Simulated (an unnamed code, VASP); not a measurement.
**Cross-check of TlCl between VASP and the unnamed code**

Aim: how closely do two programs agree when they are given the same cell, functional and k mesh? The cell comes out of the VASP series on this material, whose earlier steps may have relaxed, scaled or displaced it; both programs get it as it stands.

Method: plane waves, with VASP 6.6.1 beside it; band structure at LDA, spin-orbit coupling, single point at LDA, spin-orbit coupling and band structure at LDA, in the unnamed code.

**1. The structure**

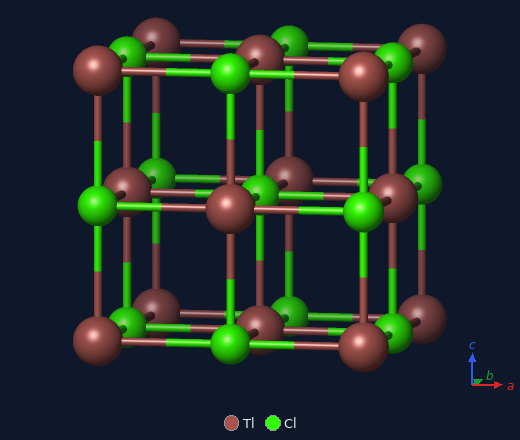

Start, viewed slightly off an axis; thallium brown, chlorine green. This picture shows the conventional cell, with its axes. Some periodic images of atoms are drawn too.

Structure file:

```
Tl Cl
1.0
     0.00000    3.21955    3.21955
     3.21955    0.00000    3.21955
     3.21955    3.21955    0.00000
Tl Cl
1 1
Direct
  0.00000 0.00000 0.00000
  0.50000 0.50000 0.50000
```

**2. VASP: band structure, LDA, spin-orbit coupling**

Levels along a path test the potential and the projectors away from the mesh points.

Lines of VASP's logs that name or quote its potential files are left out.

INCAR reads:

```
SYSTEM = TlCl
PREC = Accurate
ENCUT = 400
EDIFF = 1E-06
NELM = 100
ISMEAR = 0
SIGMA = 0.02
LREAL = .FALSE.
ALGO = Normal
GGA = CA
LNONCOLLINEAR = .TRUE.
MAGMOM = 0 0 0 0 0 0
NBANDS = 32
GGA_COMPAT = .FALSE.
LASPH = .TRUE.
LSORBIT = .TRUE.
LORBIT = 11
LWAVE = .FALSE.
LCHARG = .FALSE.
KPAR = 4
ISIF = 2
```

POSCAR reads:

```
TlCl
1.0
    0.0000000000      3.2195510000      3.2195510000
    3.2195510000      0.0000000000      3.2195510000
    3.2195510000      3.2195510000      0.0000000000
Tl Cl
1 1
Direct
    0.0000000000      0.0000000000      0.0000000000
    0.5000000000      0.5000000000      0.5000000000
```

KPOINTS reads:

```
Automatic mesh
0
Gamma
8 8 8
0 0 0
```

KPOINTS_OPT reads:

```
Line mode
16
Line-mode
Reciprocal
  0.00000000   0.00000000   0.00000000 GAMMA
  0.50000000   0.00000000   0.50000000 X

  0.50000000   0.00000000   0.50000000 X
  0.50000000   0.25000000   0.75000000 W

  0.50000000   0.25000000   0.75000000 W
  0.37500000   0.37500000   0.75000000 K

  0.37500000   0.37500000   0.75000000 K
  0.00000000   0.00000000   0.00000000 GAMMA

  0.00000000   0.00000000   0.00000000 GAMMA
  0.50000000   0.50000000   0.50000000 L

  0.50000000   0.50000000   0.50000000 L
  0.62500000   0.25000000   0.62500000 U

  0.62500000   0.25000000   0.62500000 U
  0.50000000   0.25000000   0.75000000 W

  0.50000000   0.25000000   0.75000000 W
  0.50000000   0.50000000   0.50000000 L

  0.50000000   0.50000000   0.50000000 L
  0.37500000   0.37500000   0.75000000 K

  0.62500000   0.25000000   0.62500000 U
  0.50000000   0.00000000   0.50000000 X
```

PAW data sets: Tl_d and Cl (LDA family, release 64).

Launch:

```sh
$ mpirun -np 4 vasp_ncl
```

Numbers of over 12 decimals in the logs are rounded to 6 here.

The program printed:

```text
[banner, memory and clock lines left out]
running    4 mpi-ranks, on    1 nodes
 distrk:  each k-point on    1 cores,    4 groups
 distr:  one band on    1 cores,    1 groups

 POSCAR found type information on POSCAR TlCl
 POSCAR found :  2 types and       2 ions
 LDA part: xc-table for (Slater(with rela. corr.)+CA(PZ))
 , standard interpolation
 POSCAR, INCAR and KPOINTS ok, starting setup
 FFT: planning ... GRIDC
 FFT: planning ... GRID_SOFT
 FFT: planning ... GRID
 WAVECAR not read
 entering main loop
       N       E                     dE             d eps       ncg     rms          rms(c)
DAV:   1     0.957370182981E+02    0.95737E+02   -0.82855E+03  1944   0.879E+02
DAV:   2    -0.197743510824E+01   -0.97714E+02   -0.93853E+02  2176   0.221E+02
DAV:   3    -0.736338379900E+01   -0.53859E+01   -0.53592E+01  2240   0.449E+01
DAV:   4    -0.741658076804E+01   -0.53197E-01   -0.53185E-01  2216   0.522E+00
DAV:   5    -0.741749420822E+01   -0.91344E-03   -0.91342E-03  2240   0.693E-01    0.358E+00
DAV:   6    -0.710026656555E+01    0.31723E+00   -0.58226E-01  2120   0.424E+00    0.233E+00
DAV:   7    -0.708462594436E+01    0.15641E-01   -0.12062E-01  2200   0.156E+00    0.131E+00
DAV:   8    -0.708163964918E+01    0.29863E-02   -0.13807E-02  2168   0.764E-01    0.602E-01
DAV:   9    -0.708132658439E+01    0.31306E-03   -0.65340E-04  2216   0.189E-01    0.127E-01
DAV:  10    -0.708126477750E+01    0.61807E-04   -0.95735E-04  2136   0.161E-01    0.510E-02
DAV:  11    -0.708130946546E+01   -0.44688E-04   -0.17123E-04  2152   0.710E-02    0.128E-02
DAV:  12    -0.708130563708E+01    0.38284E-05   -0.26989E-05  2160   0.286E-02    0.842E-03
DAV:  13    -0.708130563831E+01   -0.12244E-08   -0.28174E-06  1984   0.963E-03
   1 F= -.70813056E+01 E0= -.70813056E+01  d E =-.126351E-17  mag=    -0.0000    -0.0000    -0.0000
 Start KPOINTS_OPT (optional k-point list driver)
k-point batch [1-29\160]
       N       E                     dE             ncg
DAV:   1    -0.525473309568E+03   -0.11340E+05     1944
DAV:   2    -0.331242907236E+04   -0.27870E+04     2296
DAV:   3    -0.345700338359E+04   -0.14457E+03     2280
DAV:   4    -0.345836925790E+04   -0.13659E+01     2240
DAV:   5    -0.345839325532E+04   -0.23997E-01     2296
DAV:   6    -0.345839387737E+04   -0.62205E-03     2280
DAV:   7    -0.345839389715E+04   -0.19777E-04     2288
DAV:   8    -0.345839389782E+04   -0.66655E-06     1872
[...]
k-point batch [146-160\160]
       N       E                     dE             ncg
DAV:   1     0.667020429835E+04   -0.84860E+04     1008
DAV:   2     0.525804870323E+04   -0.14122E+04     1176
DAV:   3     0.518768262154E+04   -0.70366E+02     1136
DAV:   4     0.518706519458E+04   -0.61743E+00     1184
DAV:   5     0.518705352265E+04   -0.11672E-01     1184
DAV:   6     0.518705320809E+04   -0.31456E-03     1200
DAV:   7     0.518705319803E+04   -0.10061E-04     1184
DAV:   8     0.518705319768E+04   -0.34978E-06     1040
```

From OUTCAR (step 2):

```text
ion  position               nearest neighbor table
   1  0.000  0.000  0.000-   2 3.22   2 3.22   2 3.22   2 3.22   2 3.22   2 3.22
   2  0.500  0.500  0.500-   1 3.22   1 3.22   1 3.22   1 3.22   1 3.22   1 3.22

  LATTYP: Found a face centered cubic cell.
 ALAT       =     6.4391020000

 Subroutine GETGRP returns: Found 48 space group operations
 (whereof 48 operations were pure point group operations)

The static configuration has the point symmetry O_h .

 Found     29 irreducible k-points:

   k-points           NKPTS =     29   k-points in BZ     NKDIM =     29   number of bands    NBANDS=     32

   dimension x,y,z NGX =    30 NGY =   30 NGZ =   30
   dimension x,y,z NGXF=    60 NGYF=   60 NGZF=   60

   ENCUT  =  400.0 eV  29.40 Ry    5.42 a.u.   7.43  7.43  7.43*2*pi/ulx,y,z

   NELECT =      20.0000    total number of electrons

 k-points in reciprocal lattice and weights: Automatic mesh
   0.00000000  0.00000000  0.00000000       0.002
   0.12500000  0.00000000  0.00000000       0.016
   0.25000000  0.00000000  0.00000000       0.016
   0.37500000  0.00000000  0.00000000       0.016
   0.50000000  0.00000000  0.00000000       0.008
   0.12500000  0.12500000  0.00000000       0.012
   0.25000000  0.12500000  0.00000000       0.047
   0.37500000  0.12500000  0.00000000       0.047
   0.50000000  0.12500000  0.00000000       0.047
[...]
-0.37500000  0.50000000  0.12500000       0.023
  -0.25000000  0.50000000  0.25000000       0.012

 average (electrostatic) potential at core
       1 -86.6650       2 -96.8349

 E-fermi :   1.4373

 k-point     1 :       0.0000    0.0000    0.0000
  band No.  band energies     occupation
    ...
     16      -0.6348      1.00000
     17      -0.4628      1.00000
     18      -0.4628      1.00000
     19      -0.4628      1.00000
     20      -0.4628      1.00000
     21       6.6942      0.00000
     22       6.6942      0.00000
     23       8.6742      0.00000
     24       8.6742      0.00000
     25       8.6742      0.00000
    ...

 k-point     2 :       0.1250    0.0000    0.0000
  band No.  band energies     occupation
    ...
     16      -0.5677      1.00000
     17      -0.4425      1.00000
     18      -0.4425      1.00000
     19      -0.2273      1.00000
     20      -0.2273      1.00000
     21       6.1367      0.00000
     22       6.1367      0.00000
     23       7.5836      0.00000
     24       7.5836      0.00000
     25       8.0915      0.00000
    ...

 k-point     3 :       0.2500    0.0000    0.0000
  band No.  band energies     occupation
    ...
     16      -0.4844      1.00000
     17      -0.3910      1.00000
     18      -0.3910      1.00000
     19       0.3559      1.00000
     20       0.3559      1.00000
     21       4.9433      0.00000
     22       4.9433      0.00000
     23       6.4267      0.00000
     24       6.4267      0.00000
     25       7.1989      0.00000
    ...

  Total       -1.1252132     -1.1252132     -1.1252132     -0.0000000      0.0000000     -0.0000000
  in kB      -27.0103051    -27.0103051    -27.0103051     -0.0000000      0.0000000     -0.0000000
  external PRESSURE =     -27.0103051 kB  Pullay stress =       0.0000000 kB

  energy-cutoff  :      400.00
  volume of cell :       66.74
      direct lattice vectors                 reciprocal lattice vectors
     0.000000000  3.219551000  3.219551000    -0.155301158  0.155301158  0.155301158
     3.219551000  0.000000000  3.219551000     0.155301158 -0.155301158  0.155301158
     3.219551000  3.219551000  0.000000000     0.155301158  0.155301158 -0.155301158

 POSITION                                       TOTAL-FORCE (eV/Angst)
 -----------------------------------------------------------------------------------
      0.00000      0.00000      0.00000        -0.000000     -0.000000     -0.000000
      3.21955      3.21955      3.21955         0.000000      0.000000      0.000000
 -----------------------------------------------------------------------------------
    total drift:                                0.000000      0.000000      0.000000

  FREE ENERGIE OF THE ION-ELECTRON SYSTEM (eV)
  ---------------------------------------------------
  free  energy   TOTEN  =        -7.0813056383 eV

  energy  without entropy=       -7.0813056383  energy(sigma->0) =       -7.08130564

 Spin-Orbit-Coupling matrix elements
 Ion:    1  E_soc:     -0.3745572
 Ion:    2  E_soc:     -0.0048455

 total charge
# of ion       s       p       d       tot
------------------------------------------
    1        1.308   0.132   9.660  11.099
    2        1.600   3.455   0.000   5.055
--------------------------------------------------
tot          2.907   3.587   9.660  16.154

 magnetization (x)
# of ion       s       p       d       tot
------------------------------------------
    1        0.000  -0.000   0.000   0.000
    2        0.000  -0.000   0.000  -0.000
--------------------------------------------------
tot          0.000  -0.000   0.000   0.000

 magnetization (y)
# of ion       s       p       d       tot
------------------------------------------
    1       -0.000  -0.000  -0.000  -0.000
    2        0.000   0.000   0.000   0.000
--------------------------------------------------
tot         -0.000  -0.000  -0.000  -0.000

 magnetization (z)
# of ion       s       p       d       tot
------------------------------------------
    1        0.000  -0.000   0.000   0.000
    2       -0.000   0.000   0.000   0.000
--------------------------------------------------
tot          0.000   0.000   0.000   0.000

[... 3 further parts left out ...]
```

The run ends at a pressure of -2.70 GPa.

**3. The unnamed code: band structure, LDA, spin-orbit coupling**

The unnamed code runs on its fully relativistic PAW (standard-fr) files.

The same cell, functional (in two slightly different forms), mesh and smearing now go to the unnamed code, which takes its cutoff from its data sets.

input.yaml reads:

```yaml
crystal:
  lattice:
    - [0.0, 3.219551, 3.219551]
    - [3.219551, 0.0, 3.219551]
    - [3.219551, 3.219551, 0.0]
  atoms:
    - { symbol: Tl, position: [0.0, 0.0, 0.0] }
    - { symbol: Cl, position: [0.5, 0.5, 0.5] }
hamiltonian:
  xc: lda
  pseudopotentials: { kind: paw_fr }
magnetization:
  noncollinear: true
  spin_orbit: true
kpoints:
  mp_grid: { grid: [8, 8, 8] }
  band_path:
    path:
      - [0.0, 0.0, 0.0]
      - [0.16667, 0.0, 0.16667]
      - [0.33333, 0.0, 0.33333]
      - [0.5, 0.0, 0.5]
      - [0.5, 0.08333, 0.58333]
      - [0.5, 0.18333, 0.68333]
      - [0.5, 0.25, 0.75]
      - [0.45, 0.3, 0.75]
      - [0.40833, 0.34167, 0.75]
      - [0.35, 0.35, 0.7]
      - [0.225, 0.225, 0.45]
      - [0.075, 0.075, 0.15]
      - [0.03333, 0.03333, 0.03333]
      - [0.23333, 0.23333, 0.23333]
      - [0.4, 0.4, 0.4]
      - [0.5, 0.5, 0.5]
      - [0.51667, 0.46667, 0.51667]
      - [0.55833, 0.38333, 0.55833]
      - [0.60833, 0.28333, 0.60833]
      - [0.60833, 0.25, 0.64167]
      - [0.55833, 0.25, 0.69167]
      - [0.51667, 0.25, 0.73333]
      - [0.5, 0.3, 0.7]
      - [0.5, 0.38333, 0.61667]
      - [0.5, 0.48333, 0.51667]
      - [0.475, 0.475, 0.55]
      - [0.425, 0.425, 0.65]
      - [0.38333, 0.38333, 0.73333]
      - [0.59167, 0.18333, 0.59167]
      - [0.55, 0.1, 0.55]
      - [0.5, 0.0, 0.5]
    npoints: 1
scf:
  occupations: { method: gaussian, width: 0.02 }
  n_extra_bands: 14
output:
  forces: true
  stress: true
  eigenvalues: true
  write_density: true
  write_potential: true
  elf: true
  volumetric_format: npy
```

Launch:

```sh
$ dft run input.yaml --threads 2 --pin off --max-ram 4608MiB --backend cpu --events-out ev --progress --plain --runs-dir out
```

The program printed:

```text
scf.n_extra_bands = 14 over 20 filled bands (N_el = 20.0): the run solves 34 bands
Engine: dft, aarch64-unknown-linux-gnu
Pseudopotentials: kind: paw_fr
Pseudopotential: Tl, paw_fr, valence charge 13, recommended cutoff 420 eV (normal), Tl.paw#standard-fr
Pseudopotential: Cl, paw_fr, valence charge 7, recommended cutoff 420 eV (normal), Cl.paw#standard-fr
Functional definition: SPW92
  exchange = slater_x
  correlation = pw_c
non-collinear run that drives no moment, with spin-orbit: no starting moment large enough to seed its density (crystal.atoms[].spin), no starting occupations that ask for one, no magnetisation constraint and no magnetic field, so the semilocal B_xc is pinned to zero
Crystal: 2 atoms, lattice volume = 66.745 Å³
Basis set: ecut = 420 eV, 1291 PW (Γ)
Bands: 34, of which v1, the nominal top of the filled ones, is band 20 counted from 1 (19 counted from 0)
Symmetry: 48 space group operations + 48 with time reversal
Magnetic group: BNS 225.117 (UNI 1619), of the structure as read, at distance tolerance 4.1e-5 Å
k-points: 29 of 512
Projection manifold: j_resolved (fully-relativistic pseudo-atomic orbitals)
Non-local potential: Tl, projectors of the file, l = 0: 2, l = 1: 4, l = 2: 4, l = 3: 2
Non-local potential: Cl, projectors of the file, l = 0: 2, l = 1: 4, l = 2: 4
PAW form: soft (Blöchl's): semilocal exchange-correlation on the pseudo side does not see the compensation charge
PAW frozen core: Tl, regenerated for the run's functional, and the local potential with it (the file was generated under x = pbe(κ = 0.804, μ = 0.219515), c = pbe(β = 0.066725))
PAW frozen core: Cl, regenerated for the run's functional, and the local potential with it (the file was generated under x = pbe(κ = 0.804, μ = 0.219515), c = pbe(β = 0.066725))
PAW one-centre angular grid: Tl, 590 points (default); XC on 64 Gauss nodes
PAW one-centre angular grid: Cl, 110 points (default); XC on 64 Gauss nodes
Initial density: superposition of atomic densities (chi_scale 0.1, normalization cell, long waves kept (reshape's long-wave potential 0.00 eV rms))
Initial wavefunctions: pseudopotential atomic-orbital guess
Functional: x = slater, c = lda
SCF iter   1: F=—  HF=-12227.026461 eV  |F-HF|=—  |Δ(HF+E_count)|=         —  Δρ=4.11e-2  dr2=2.15e0  dr2_m=0.00e0 (ungated)  ethr=3.10e-3  |M|=0.00e0 ∫|m|=0.00e0 μB  |m|>n=0.0e0 m-floor=0.0e0 τ_xc=0.0e0  β_m=0.30  ⟨swp⟩=6.9  Hψ=2473  notcnv=0  defer=70
preconditioner: auto → none  [insulator: Δε(μ)=1.182 eV  Ē_g=15.852 eV  σ=0.020 eV  W_gap=1.00  n_scr=14 (ndim 8)  ℏωp=20.3 eV  f_vac=0.012  D(μ)=0.00/eV (n_scr^D=0)  ε∞_Penn≈2.6]
SCF iter   2: F=—  HF=-12226.358727 eV  |F-HF|=—  |Δ(HF+E_count)|=   6.68e-1  Δρ=9.94e-3  dr2=1.02e-1  dr2_m=0.00e0 (ungated)  ethr=3.10e-3  |M|=0.00e0 ∫|m|=0.00e0 μB  |m|>n=0.0e0 m-floor=0.0e0 τ_xc=0.0e0  β_m=0.33  ⟨swp⟩=3.1  Hψ=1032  notcnv=0  defer=208
SCF iter   3: F=—  HF=-12226.327151 eV  |F-HF|=—  |Δ(HF+E_count)|=   3.16e-2  Δρ=4.99e-3  dr2=1.75e-2  dr2_m=0.00e0 (ungated)  ethr=5.09e-4  |M|=0.00e0 ∫|m|=0.00e0 μB  |m|>n=0.0e0 m-floor=0.0e0 τ_xc=0.0e0  β_m=0.46  ⟨swp⟩=3.0  Hψ=927  notcnv=0  defer=208
SCF iter   4: F=—  HF=-12226.324726 eV  |F-HF|=—  |Δ(HF+E_count)|=   2.43e-3  Δρ=1.70e-3  dr2=1.21e-3  dr2_m=0.00e0 (ungated)  ethr=8.77e-5  |M|=0.00e0 ∫|m|=0.00e0 μB  |m|>n=0.0e0 m-floor=0.0e0 τ_xc=0.0e0  β_m=0.60  ⟨swp⟩=2.1  Hψ=710  notcnv=0  defer=208
SCF iter   5: F=—  HF=-12226.325026 eV  |F-HF|=—  |Δ(HF+E_count)|=   3.00e-4  Δρ=1.06e-4  dr2=5.04e-6  dr2_m=0.00e0 (ungated)  ethr=6.03e-6  |M|=0.00e0 ∫|m|=0.00e0 μB  |m|>n=0.0e0 m-floor=0.0e0 τ_xc=0.0e0  β_m=0.75  ⟨swp⟩=2.2  Hψ=700  notcnv=0  defer=208
SCF iter   6: F=—  HF=-12226.325029 eV  |F-HF|=—  |Δ(HF+E_count)|=   3.03e-6  Δρ=1.01e-5  dr2=6.29e-8  dr2_m=0.00e0 (ungated)  ethr=5.00e-10  |M|=0.00e0 ∫|m|=0.00e0 μB  |m|>n=0.0e0 m-floor=0.0e0 τ_xc=0.0e0  β_m=0.83  ⟨swp⟩=13.6  Hψ=3889  notcnv=0
SCF iter   7: F=-12226.325029 eV  HF=-12226.325029 eV  |F-HF|=2.16e-10  |Δ(HF+E_count)|=   1.71e-8  Δρ=7.76e-7  dr2=2.56e-10  dr2_m=0.00e0 (ungated)  ethr=3.14e-10  |M|=0.00e0 ∫|m|=0.00e0 μB  |m|>n=0.0e0 m-floor=0.0e0 τ_xc=0.0e0  ⟨swp⟩=5.0  Hψ=2374  notcnv=0
SCF 1 converged in 7 iterations: F = -12226.325029 eV  dr2 = 2.56e-10
  greatest PAW one-centre occupation: 0.966 electrons in one spin orbital (limit 2), on the Tl atom at site 0 (counted from 0), in its partial waves of l = 2
NSCF: frozen V_eff on 31 k-points
SCF converged after 7 iterations
Magnetization: |M| = 0.0000 μB,  M = (+0.0000, +0.0000, +0.0000) μB
Absolute magnetization: 0.0000 μB (∫|m|)
  site 0: m = (+0.0000, +0.0000, +0.0000) μB, |m| = 0.0000 μB  (R = 1.33 Å)
  site 1: m = (+0.0000, +0.0000, +0.0000) μB, |m| = 0.0000 μB  (R = 1.33 Å)
Free energy (F): -12226.325029 eV
Harris-Foulkes:  -12226.325029 eV  (|F-HF|=2.16e-10)
Internal energy: -12226.325029 eV  (E = F + TS)
E sigma→0 (E₀):  -12226.325029 eV
Fermi energy:    4.327329 eV
--- Per-component energies (eV) ---
  E_band       = -76.313657
  E_kinetic    = 490.932134
  E_local      = -1353.185733  (includes V_loc(G=0)·N_el)
  E_nonlocal   = 351.297285
  E_hartree    = 483.308128
  E_xc         = -333.864720
  E_vxc        = -263.247415  (∫ρ·V_xc dr)
  E_paw        = -10525.549038  (= ΣΔE_a)
  E_vpaw       = -268.726677  (= ΣTr[D̂ρ^β])
  E_aug_tail   = 0.000131  (compensation charges beyond the density's cutoff)
  E_ewald      = -1339.344082
  E_core_change = 0.080867  (= ΣΔE_core)
  E_smearing   = -0.000000  (= −TS)
  E_closure    = 0.000000  (closes the sum)
  Σ components = -12226.325029   (vs F -12226.325029, Δ=0.00e0)
--- Forces (eV/Å), atoms counted from 1 ---
  atom   1  Tl    -0.00000000     0.00000000    -0.00000000
  atom   2  Cl     0.00000000    -0.00000000     0.00000000
  max |Σ_I F_I| component: 1.22e-29 eV/Å
--- Stress (GPa, compression-positive) ---
       -2.713839       0.000000       0.000000
       -0.000000      -2.713839       0.000000
        0.000000       0.000000      -2.713839
  P = ⅓ Tr σ = -2.7138 GPa (-27.138 kbar)
--- Band table (eV; the first three rows and the last of 29) ---
  k-point 0: bands = [... 16 lower, 1.5821, 1.5821, 1.5821, 1.5821, 8.5522, 8.5522, 10.7145, 10.7145, ... 10 higher]
  k-point 1: bands = [... 16 lower, 1.6025, 1.6025, 1.8129, 1.8129, 8.0269, 8.0269, 9.6124, 9.6124, ... 10 higher]
  k-point 2: bands = [... 16 lower, 1.6544, 1.6544, 2.3891, 2.3891, 6.8926, 6.8926, 8.4233, 8.4233, ... 10 higher]
  k-point 28: bands = [... 16 lower, 0.6621, 0.6621, 2.4283, 2.4283, 7.0533, 7.0533, 8.2504, 8.2504, ... 10 higher]
```

Wall time 20 s (2 threads of Arm Neoverse N1, shared host); peak memory 0.47 GiB.

In the SCF lines HF is the Harris–Foulkes energy and dr2 the Hartree energy of the density residual, in eV; the loop may stop once dr2 is under the threshold and the program's other checks hold. Hψ counts applications of the Hamiltonian.

(Part 1 of 2 ends here.)

[Lines on the potential files, build, host, timing and source positions are cut from VASP's logs without a mark.]

[Logs are printed without paths, hosts, clocks, repeated set-up lines and the standing remarks that a program may print on its own settings, such as how far it seeks lower states.]

[Hosts, paths, dates, database ids (printed as entryN), source tags and the programs' standing remarks are cut or masked in the printed files.]
